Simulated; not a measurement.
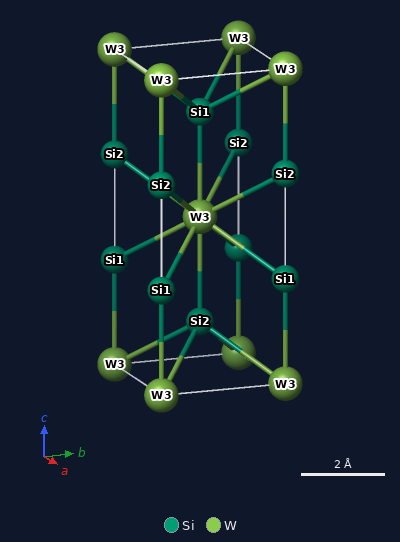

The starting structure (ball-and-stick view of the cell 2 times as large as that of the calculation, set on its symmetry axes, seen slightly off an axis; atoms are numbered from 1 in the order of the input).

## Run report: WSi₂, geometry relaxation (part 1 of 2)

System: WSi₂ (I4/mmm, 3 atoms in the cell).
Method: DFT, PBE, plane waves, PAW, Ueff = 1 eV on W d, no spin polarisation.

The structure derives from an entry of the Crystallography Open Database. Figures and captions count atoms from 1; the log counts them from 0 in places.

**Input file**
```yaml
crystal:
  lattice:
    - [-1.6060005352, 1.6060005352, 3.940001313]
    - [1.6060005352, -1.6060005352, 3.940001313]
    - [1.6060005352, 1.6060005352, -3.940001313]
  atoms:
    - { symbol: Si, position: [0.333, 0.333, 0.0] }
    - { symbol: Si, position: [0.667, 0.667, 0.0] }
    - { symbol: W, position: [0.0, 0.0, 0.0] }
basis:
  ecutwfc: 420
kpoints:
  mp_grid: { grid: [18, 18, 18] }
hamiltonian:
  xc: pbe
  hubbard: { sites: [{ species: W, l: d, u_eff: 1.0 }], double_counting: amf }
scf:
  occupations: { method: gaussian, width: 0.1 }
output:
  forces: true
  eigenvalues: true
  stress: true
relax:
  adjacent_minimum: "off"
  f_tol: 0.005
  max_steps: 80
  cell: { stress_tol: 0.05 }
```

Run as:
```bash
dft run input.yaml --threads 2 --pin off --max-ram 5632MiB --backend cpu --events-out ev --progress --plain --runs-dir out
```

**Output**
```
basis.fft_grid_basis auto: the FFT boxes are laid along the combinations [[1, 0, 1], [0, 1, 1], [0, 0, 1]] of the cell's own vectors, 3.212, 3.212 and 4.548 Å long. The dense box has 24×24×32 points. Along the cell's own vectors, as sized, it would have 32×32×32, 1.78 times as many. Of the 16 symmetry operations that the crystal satisfies within crystal.symmetry.tolerance (time reversal apart; of a slab, those that keep its plane) the dense box along the cell's own vectors carries 16, and the one as laid loses 12 of those. basis.fft_grid_basis: typed keeps the cell's own vectors: state it where this run's energies or levels are differenced outside the engine with another run's, or held beside a run that keeps those vectors.
Si: projections on atomic orbitals take those of the free atom [Ne] 3s2 3p2, of charge +0.00 (hamiltonian.pseudopotentials.projection_atoms); the dataset's partial waves leave at most 6.1e-8 of an orbital's norm unspanned inside its sphere
W: projections on atomic orbitals take those of the free atom [Kr 4d10 4f14] 5s2 5p6 5d4 6s2, of charge +0.00 (hamiltonian.pseudopotentials.projection_atoms); the dataset's partial waves leave at most 6.5e-5 of an orbital's norm unspanned inside its sphere
Engine: dft, aarch64-unknown-linux-gnu
Pseudopotentials: kind: paw
Pseudopotential: Si, paw, valence charge 4, recommended cutoff 420 eV (normal), Si.paw
Pseudopotential: W, paw, valence charge 14, recommended cutoff 420 eV (normal), W.paw
Functional definition: PBE
  parameter kappa = 0.804
  parameter beta = 0.06672455060314922
  exchange = pbe_x(kappa = kappa, mu = beta*pi^2/3)
  correlation = pbe_c(beta = beta)
Crystal: 3 atoms, lattice volume = 40.649 Å³
Basis set: ecut = 420 eV, 793 PW (Γ), FFT grids on a1+a3, a2+a3, a3, exchange–correlation on 48×48×64 points (8 copies of the dense FFT grid, shifted against one another)
Bands: 15, of which v1, the nominal top of the filled ones, is band 11 counted from 1 (10 counted from 0)
Symmetry: 16 space group operations
Space group: I4/mmm (ITA 139), of the structure as read, at distance tolerance 3.4e-5 Å
k-points: 480 of 5832
Non-local potential: Si, projectors of the file, l = 0: 2, l = 1: 2, l = 2: 2
Non-local potential: W, projectors of the file, l = 0: 3, l = 1: 2, l = 2: 2, l = 3: 1
PAW form: soft (Blöchl's): semilocal exchange-correlation on the pseudo side does not see the compensation charge
PAW one-centre angular grid: Si, 110 points (default); XC on 64 Gauss nodes
PAW one-centre angular grid: W, 590 points (default); XC on 64 Gauss nodes
Initial density: superposition of atomic densities (chi_scale 0.1, normalization cell, long waves kept (reshape's long-wave potential 0.00 eV rms))
Initial wavefunctions: pseudopotential atomic-orbital guess
Functional: x = pbe(κ = 0.804, μ = 0.2195149727645171), c = pbe(β = 0.06672455060314922)
SCF iter   1: F=—  HF=-11657.737638 eV  |F-HF|=—  |Δ(HF+E_count)|=         —  Δρ=4.97e-2  dr2=1.06e0  ethr=3.10e-3  ⟨swp⟩=5.0  Hψ=41217  notcnv=0
preconditioner: auto → Kerker (q_TF=auto, 2.463 Å⁻¹)  [metal: Δε(μ)=0.019 eV  Ē_g=8.247 eV  σ=0.100 eV  W_gap=0.11  n_scr=10 (ndim 8)  ℏωp=21.8 eV  f_vac=0.000  D(μ)=0.31/eV (n_scr^D=0)]
SCF iter   2: F=—  HF=-11657.508738 eV  |F-HF|=—  |Δ(HF+E_count)|=   2.29e-1  Δρ=2.57e-2  dr2=1.90e-1  ethr=3.10e-3  ⟨swp⟩=2.6  Hψ=15982  notcnv=0  defer=10
SCF iter   3: F=—  HF=-11657.477627 eV  |F-HF|=—  |Δ(HF+E_count)|=   3.11e-2  Δρ=7.73e-3  dr2=1.83e-2  ethr=8.66e-4  ⟨swp⟩=2.8  Hψ=12840  notcnv=0  defer=13
SCF iter   4: F=—  HF=-11657.473506 eV  |F-HF|=—  |Δ(HF+E_count)|=   4.12e-3  Δρ=1.03e-3  dr2=3.20e-4  ethr=8.30e-5  ⟨swp⟩=2.2  Hψ=10593  notcnv=0  defer=13
SCF iter   5: F=—  HF=-11657.473426 eV  |F-HF|=—  |Δ(HF+E_count)|=   8.05e-5  Δρ=8.86e-5  dr2=1.74e-6  ethr=1.45e-6  ⟨swp⟩=2.5  Hψ=11375  notcnv=0  defer=13
SCF iter   6: F=—  HF=-11657.473426 eV  |F-HF|=—  |Δ(HF+E_count)|=   7.21e-8  Δρ=1.65e-5  dr2=7.53e-8  ethr=4.55e-10  ⟨swp⟩=7.1  Hψ=38189  notcnv=0
SCF iter   7: F=-11657.473426 eV  HF=-11657.473426 eV  |F-HF|=6.44e-10  |Δ(HF+E_count)|=   2.32e-8  Δρ=2.40e-6  dr2=2.23e-9  ethr=3.42e-10  ⟨swp⟩=2.1  Hψ=25150  notcnv=0
SCF 1 converged in 7 iterations: F = -11657.473426 eV  dr2 = 2.23e-9
  greatest PAW one-centre occupation: 0.999 electrons in one spin orbital (limit 2), on the W atom at site 2 (counted from 0), in its partial waves of l = 0
relax step   1: F+E_penalty+E_count = -11657.47342584 eV  Δ(F+E_penalty+E_count) = +0.000e0 eV  max|allowed force component| = 2.616e-1 eV/Å  Δτ_max = 0.0000 Å  P = +1.684 GPa  Ω = 40.649 Å³  (7 SCF iters, dr2 threshold 1.00e-7 eV, accepted)
Crystal: 3 atoms, lattice volume = 41.146 Å³
Basis set: ecut = 420 eV, 833 PW (Γ), FFT grids on a1+a3, a2+a3, a3, exchange–correlation on 48×48×64 points (8 copies of the dense FFT grid, shifted against one another)
Initial density: handed on by an earlier stage of this run
Initial wavefunctions: those handed on with the density
iter 1 solved again at ethr=1.84e-6 eV; its pass at ethr=3.10e-3 eV (dr2=4.04e-4 eV) is discarded
SCF iter   1: F=—  HF=-11657.479788 eV  |F-HF|=—  |Δ(HF+E_count)|=         —  Δρ=1.43e-3  dr2=5.25e-4  ethr=1.84e-6  ⟨swp⟩=2.3  Hψ=46162  notcnv=0
preconditioner: auto → Kerker (q_TF=auto, 2.458 Å⁻¹)  [metal: Δε(μ)=0.108 eV  Ē_g=8.017 eV  σ=0.100 eV  W_gap=0.48  n_scr=10 (ndim 8)  ℏωp=21.7 eV  f_vac=0.000  D(μ)=0.18/eV (n_scr^D=0)]
SCF iter   2: F=—  HF=-11657.479720 eV  |F-HF|=—  |Δ(HF+E_count)|=   6.84e-5  Δρ=8.24e-4  dr2=1.86e-4  ethr=1.84e-6  ⟨swp⟩=1.0  Hψ=7200  notcnv=0
SCF iter   3: F=—  HF=-11657.479670 eV  |F-HF|=—  |Δ(HF+E_count)|=   5.02e-5  Δρ=7.94e-5  dr2=2.28e-6  ethr=8.44e-7  ⟨swp⟩=2.3  Hψ=12559  notcnv=0
SCF iter   4: F=-11657.479669 eV  HF=-11657.479669 eV  |F-HF|=5.27e-8  |Δ(HF+E_count)|=   3.99e-7  Δρ=1.45e-5  dr2=7.90e-8  ethr=1.36e-9  ⟨swp⟩=6.0  Hψ=33338  notcnv=0
SCF 2 converged in 4 iterations: F = -11657.479669 eV  dr2 = 7.90e-8
relax step   2: F+E_penalty+E_count = -11657.47966913 eV  Δ(F+E_penalty+E_count) = -6.243e-3 eV  max|allowed force component| = 5.855e-2 eV/Å  Δτ_max = 0.0117 Å  P = -0.559 GPa  Ω = 41.146 Å³  energy of the carried Pulay correction = -1.495e-4 eV  (4 SCF iters, dr2 threshold 3.00e-7 eV, accepted)
Crystal: 3 atoms, lattice volume = 41.038 Å³
iter 1 solved again at ethr=3.98e-7 eV; its pass at ethr=3.10e-3 eV (dr2=8.76e-5 eV) is discarded
SCF iter   1: F=—  HF=-11657.480900 eV  |F-HF|=—  |Δ(HF+E_count)|=         —  Δρ=4.98e-4  dr2=1.48e-4  ethr=3.98e-7  ⟨swp⟩=2.3  Hψ=43578  notcnv=0
eigensolver tolerance schedule calibrated: the retry pair's looser diagonalisation under-reported the residual by θ = 0.41 (0.11/decade); ethr = c·dr2/N_el runs at the constant in force after the calibration composes with the one it found (an armed cap, an earlier calibration), c = 9.0e-2
preconditioner: auto → Kerker (q_TF=auto, 2.459 Å⁻¹)  [metal: Δε(μ)=0.107 eV  Ē_g=8.033 eV  σ=0.100 eV  W_gap=0.47  n_scr=10 (ndim 8)  ℏωp=21.7 eV  f_vac=0.000  D(μ)=0.18/eV (n_scr^D=0)]
SCF iter   2: F=—  HF=-11657.480869 eV  |F-HF|=—  |Δ(HF+E_count)|=   3.09e-5  Δρ=2.86e-4  dr2=5.02e-5  ethr=3.98e-7  ⟨swp⟩=2.0  Hψ=9369  notcnv=0
SCF iter   3: F=—  HF=-11657.480850 eV  |F-HF|=—  |Δ(HF+E_count)|=   1.83e-5  Δρ=3.82e-5  dr2=1.27e-6  ethr=2.06e-7  ⟨swp⟩=2.4  Hψ=10864  notcnv=0
SCF iter   4: F=-11657.480850 eV  HF=-11657.480850 eV  |F-HF|=1.86e-8  |Δ(HF+E_count)|=   3.60e-7  Δρ=1.32e-5  dr2=5.64e-8  ethr=1.23e-9  ⟨swp⟩=6.0  Hψ=32805  notcnv=0
SCF 3 converged in 4 iterations: F = -11657.480850 eV  dr2 = 5.64e-8
relax step   3: F+E_penalty+E_count = -11657.48084992 eV  Δ(F+E_penalty+E_count) = -1.181e-3 eV  max|allowed force component| = 4.036e-2 eV/Å  Δτ_max = 0.0006 Å  P = -0.063 GPa  Ω = 41.038 Å³  energy of the carried Pulay correction = -1.173e-4 eV  (4 SCF iters, dr2 threshold 3.00e-7 eV, accepted)
Crystal: 3 atoms, lattice volume = 41.027 Å³
iter 1 solved again at ethr=1.11e-7 eV; its pass at ethr=3.10e-3 eV (dr2=2.45e-5 eV) is discarded
SCF iter   1: F=—  HF=-11657.480972 eV  |F-HF|=—  |Δ(HF+E_count)|=         —  Δρ=1.83e-4  dr2=3.07e-5  ethr=1.11e-7  ⟨swp⟩=2.0  Hψ=43072  notcnv=0
preconditioner: auto → Kerker (q_TF=auto, 2.459 Å⁻¹)  [metal: Δε(μ)=0.107 eV  Ē_g=8.035 eV  σ=0.100 eV  W_gap=0.47  n_scr=10 (ndim 8)  ℏωp=21.7 eV  f_vac=0.000  D(μ)=0.18/eV (n_scr^D=0)]
SCF iter   2: F=—  HF=-11657.480966 eV  |F-HF|=—  |Δ(HF+E_count)|=   6.02e-6  Δρ=1.06e-4  dr2=9.95e-6  ethr=1.11e-7  ⟨swp⟩=1.1  Hψ=7390  notcnv=0
SCF iter   3: F=—  HF=-11657.480963 eV  |F-HF|=—  |Δ(HF+E_count)|=   3.48e-6  Δρ=2.25e-5  dr2=5.56e-7  ethr=4.52e-8  ⟨swp⟩=2.2  Hψ=9898  notcnv=0
SCF iter   4: F=-11657.480963 eV  HF=-11657.480963 eV  |F-HF|=3.75e-9  |Δ(HF+E_count)|=   1.72e-7  Δρ=5.94e-6  dr2=1.16e-8  ethr=4.63e-10  ⟨swp⟩=5.3  Hψ=26457  notcnv=0
SCF 4 converged in 4 iterations: F = -11657.480963 eV  dr2 = 1.16e-8
relax step   4: F+E_penalty+E_count = -11657.48096258 eV  Δ(F+E_penalty+E_count) = -1.127e-4 eV  max|allowed force component| = 8.247e-3 eV/Å  Δτ_max = 0.0016 Å  P = +0.012 GPa  Ω = 41.027 Å³  energy of the carried Pulay correction = -1.139e-4 eV  (4 SCF iters, dr2 threshold 1.02e-7 eV, accepted)
Crystal: 3 atoms, lattice volume = 41.030 Å³
iter 1 solved again at ethr=4.11e-9 eV; its pass at ethr=3.10e-3 eV (dr2=9.05e-7 eV) is discarded
SCF iter   1: F=—  HF=-11657.480966 eV  |F-HF|=—  |Δ(HF+E_count)|=         —  Δρ=3.38e-5  dr2=9.41e-7  ethr=4.11e-9  ⟨swp⟩=2.1  Hψ=40302  notcnv=0
preconditioner: auto → Kerker (q_TF=auto, 2.459 Å⁻¹)  [metal: Δε(μ)=0.107 eV  Ē_g=8.035 eV  σ=0.100 eV  W_gap=0.48  n_scr=10 (ndim 8)  ℏωp=21.7 eV  f_vac=0.000  D(μ)=0.18/eV (n_scr^D=0)]
SCF iter   2: F=—  HF=-11657.480965 eV  |F-HF|=—  |Δ(HF+E_count)|=   1.55e-7  Δρ=2.01e-5  dr2=3.23e-7  ethr=4.11e-9  ⟨swp⟩=1.0  Hψ=7221  notcnv=0
SCF iter   3: F=—  HF=-11657.480965 eV  |F-HF|=—  |Δ(HF+E_count)|=   9.31e-8  Δρ=3.44e-6  dr2=1.17e-8  ethr=1.47e-9  ⟨swp⟩=2.1  Hψ=9823  notcnv=0
SCF iter   4: F=-11657.480965 eV  HF=-11657.480965 eV  |F-HF|=2.55e-11  |Δ(HF+E_count)|=   3.32e-9  Δρ=8.45e-7  dr2=1.99e-10  ethr=1.93e-11  ⟨swp⟩=4.8  Hψ=23990  notcnv=0
SCF 5 converged in 4 iterations: F = -11657.480965 eV  dr2 = 1.99e-10
relax step   5: F+E_penalty+E_count = -11657.48096531 eV  Δ(F+E_penalty+E_count) = -2.727e-6 eV  max|allowed force component| = 5.068e-4 eV/Å  Δτ_max = 0.0004 Å  P = +0.006 GPa  Ω = 41.030 Å³  energy of the carried Pulay correction = -1.148e-4 eV  (4 SCF iters, dr2 threshold 4.25e-9 eV, accepted)
Initial wavefunctions: pseudopotential atomic-orbital guess (no wavefunctions were taken with the density)
iter 1 solved again at ethr=1.22e-8 eV; its pass at ethr=3.10e-3 eV (dr2=2.69e-6 eV) is discarded
SCF iter   1: F=—  HF=-11657.481090 eV  |F-HF|=—  |Δ(HF+E_count)|=         —  Δρ=2.92e-5  dr2=2.41e-8  ethr=1.22e-8  ⟨swp⟩=3.2  Hψ=63009  notcnv=0
SCF iter   2: F=—  HF=-11657.481089 eV  |F-HF|=—  |Δ(HF+E_count)|=   6.24e-7  Δρ=1.51e-5  dr2=6.63e-9  ethr=1.10e-10  ⟨swp⟩=2.1  Hψ=10700  notcnv=0
SCF iter   3: F=—  HF=-11657.481089 eV  |F-HF|=—  |Δ(HF+E_count)|=   9.97e-8  Δρ=4.33e-7  dr2=3.31e-11  ethr=3.01e-11  ⟨swp⟩=2.8  Hψ=12395  notcnv=0
SCF iter   4: F=-11657.481089 eV  HF=-11657.481089 eV  |F-HF|=7.28e-12  |Δ(HF+E_count)|=  9.09e-12  Δρ=1.10e-7  dr2=3.62e-12  ethr=1.00e-12  ⟨swp⟩=6.3  Hψ=32304  notcnv=0
SCF 6 converged in 4 iterations: F = -11657.481089 eV  dr2 = 3.62e-12
relax step   6: F+E_penalty+E_count = -11657.48108903 eV  Δ(F+E_penalty+E_count) = -1.237e-4 eV  max|allowed force component| = 4.644e-4 eV/Å  Δτ_max = 0.0000 Å  P = +0.009 GPa  Ω = 41.030 Å³  stress off target by 9.94e-3 GPa  SCF on the basis re-selected at this cell (its energy is not comparable with the rows above)  (4 SCF iters)
```

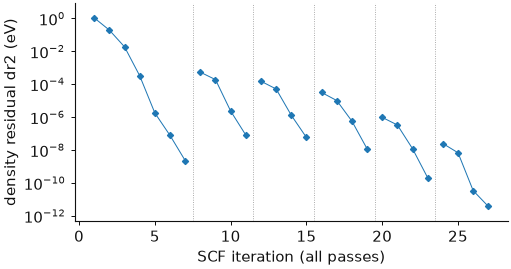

Convergence of the self-consistent field: density residual dr2 against the SCF iteration. The dotted lines part the SCF passes of the relaxation: geometry steps, rejected trials and re-solves on a re-selected basis. The 6 passes take 4 to 7 iterations each, 27 in all.

Run time: the run behind this (3 atoms in its input) needed 71 s of wall time on 2 threads of Arm Neoverse V1, with a peak memory of 0.7 GiB. The host was shared, so the time is rough. The program was a development build.
